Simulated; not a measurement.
# Rb₂O: p-type power factor against doping

Rb₂O (space group Fm3̄m, No. 225), a = 6.534 Å, at 600 K. Bands from the unnamed code (LDA, 18 × 18 × 18 k-points) were interpolated to a fine mesh. The curves assume rigid bands and one relaxation time τ for all carriers. The cell was relaxed with the same functional.

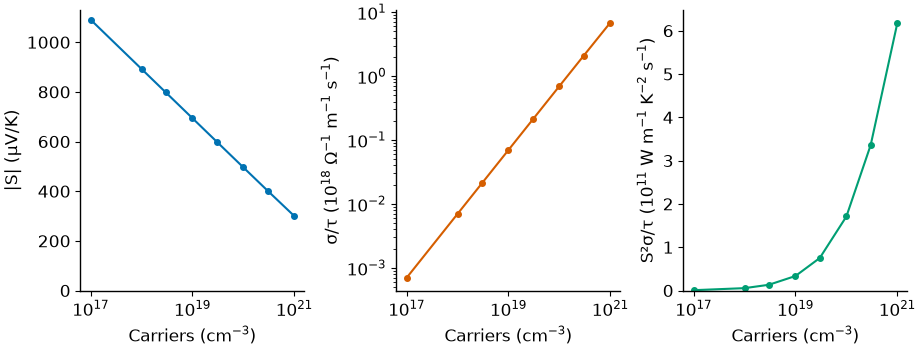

More holes conduct better but lower |S|; S²σ weighs the two. Here S²σ/τ still rises at 10²¹ cm⁻³, the heaviest doping shown, where |S| is 300 µV/K. To turn this into a power factor one needs τ, which these bands don't give: with τ = 10 fs it would be 62 µW cm⁻¹ K⁻². Dopants may not dissolve in such amounts.

Values given without a source come from calculations.

Measured cost of this study's runs, whether or not they are used above (unnamed code, LDA, Rb2O, 3 atoms, cutoff 420 eV), all on 2 threads of Arm Neoverse V2, shared host:

| run | k-mesh | dense mesh | runs | wall time |
| --- | --- | --- | --- | --- |
| SCF | 6×6×6 | – | 1 | 1.7 s |
| cell relaxation | 12×12×12 | – | 1 | 2.5 min |
| cell relaxation | 9×9×9 | – | 2 | 5.8 to 13 s each |
| SCF | 9×9×9 | – | 1 | 3.1 s |
| SCF, dense-mesh levels and bands, from a saved state | 9×9×9 | 18×18×18 | 1 | 17 s |
| SCF and states at listed k-points, from a saved state | 9×9×9 | – | 1 | 5.5 s |
